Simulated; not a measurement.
# H_O in HfO₂ by r²SCAN and HSE06

H on an O site (H_O) in HfO₂ (P2₁/c), in a supercell of 96 atoms, run with r²SCAN and with HSE06, both on r²SCAN geometries, the first with 2 × 2 × 2 k-points, the second with the zone centre alone. Chemical potentials are those of the pure elements in each functional. For O that is the O-rich limit. Other conditions shift all charge states alike, by an amount that depends on the compounds of H too. Each panel has its own valence edge at zero. The table lists the levels that lie inside the gap in both.

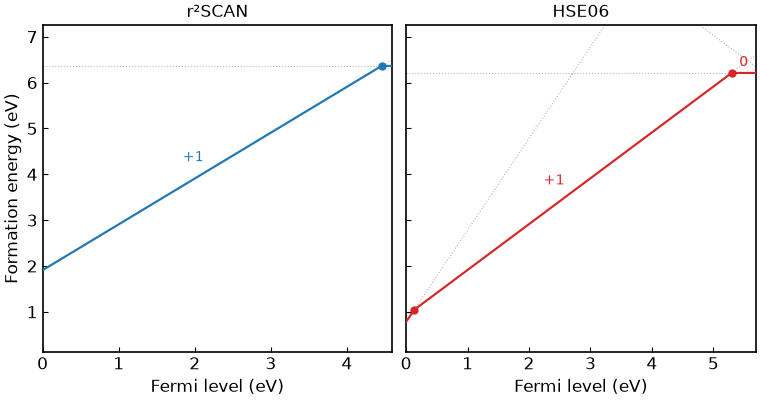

```
level above the valence edge (eV)  r²SCAN  HSE06
                          ε(+1/0)    4.46   5.30
                              gap    4.60   5.69
```

The gap opens from 4.60 eV in r²SCAN to 5.69 eV in HSE06. Through the gap the lowest state goes +1 → 0 in r²SCAN and +2 → +1 → 0 in HSE06. ε(+1/0) moves up by 0.84 eV, counted from each one's valence edge. The k-points differ too, so differences of a tenth of an eV needn't come from the functional. Charge states from +2 to −1 were run. Charges whose carriers would sit in a band of the host aren't drawn. Levels within about 0.2 eV of a band edge can't be told from shallow ones in a cell of 96 atoms. Dotted lines continue the other charge states.

Values given without a source come from calculations.

Measured cost of this study's runs, whether or not they are used above, on shared hosts:

| run | level | formula | atoms | charge | k-mesh | cutoff | hardware | runs | wall time |
| --- | --- | --- | --- | --- | --- | --- | --- | --- | --- |
| cell relaxation | r2SCAN | HfO2 | 12 | 0 | 6×6×6 | 500 eV | 1 × NVIDIA GB200 with 32 threads of Arm Neoverse V2 | 1 | 7.4 s |
| relaxation of atoms | r2SCAN | HfO2; Hf32HO63 | 24 to 96 | -1 to +1 | 1×1×1 to 1×2×2 | 500 eV | 1 × NVIDIA GB200 with 32 threads of Arm Neoverse V2 | 5 | 2.3 to 10 s each |
| SCF | r2SCAN | HfO2 | 12 to 96 | 0 | 1×1×1 to 6×6×6 | 500 eV | 1 × NVIDIA GB200 with 32 threads of Arm Neoverse V2 | 2 | 1.9 to 2.8 s each |
| relaxation of atoms | r2SCAN, spin-polarised | Hf32HO63 | 96 | 0 to +2 | 1×1×1 | 500 eV | 1 × NVIDIA GB200 with 32 threads of Arm Neoverse V2 | 2 | 12 s each |
| SCF, from a saved state | r2SCAN | Hf32HO63 | 96 | -1 to +1 | 2×2×2 | 500 eV | 1 × NVIDIA GB200 with 32 threads of Arm Neoverse V2 | 2 | 5.6 to 6.7 s each |
| SCF and fields at the nuclei, from a saved state | r2SCAN, spin-polarised | Hf32HO63 | 96 | 0 to +2 | 2×2×2 | 500 eV | 1 × NVIDIA GB200 with 32 threads of Arm Neoverse V2 | 2 | 15 s each |
| SCF and bands | r2SCAN | HfO2 | 24 | 0 | 2×4×4 | 500 eV | 1 × NVIDIA GB200 with 32 threads of Arm Neoverse V2 | 1 | 6.7 s |
| place-levels (post-processing) | r2SCAN | Hf32HO63 | 96 | 0 | – | – | 32 threads of Arm Neoverse V2 | 1 | 0.27 s |
| SCF | HSE06 | Hf32HO63 | 96 | -1 to +1 | 1×1×1 | 420 eV | 1 × NVIDIA GB200 with 32 threads of Arm Neoverse V2 | 2 | 10 to 11 s each |
| SCF and fields at the nuclei | HSE06, spin-polarised | Hf32HO63 | 96 | 0 to +2 | 1×1×1 | 420 eV | 1 × NVIDIA GB200 with 32 threads of Arm Neoverse V2 | 2 | 27 s each |
| SCF and bands | HSE06 | HfO2 | 12 | 0 | 2×2×2 | 420 eV | 1 × NVIDIA GB200 with 32 threads of Arm Neoverse V2 | 1 | 1.8 min |
| place-levels (post-processing) | HSE06 | Hf32HO63 | 96 | 0 | – | – | 32 threads of Arm Neoverse V2 | 1 | 0.24 s |

Each time is that of one step. Some steps read the files of earlier runs, which need not all be listed here.
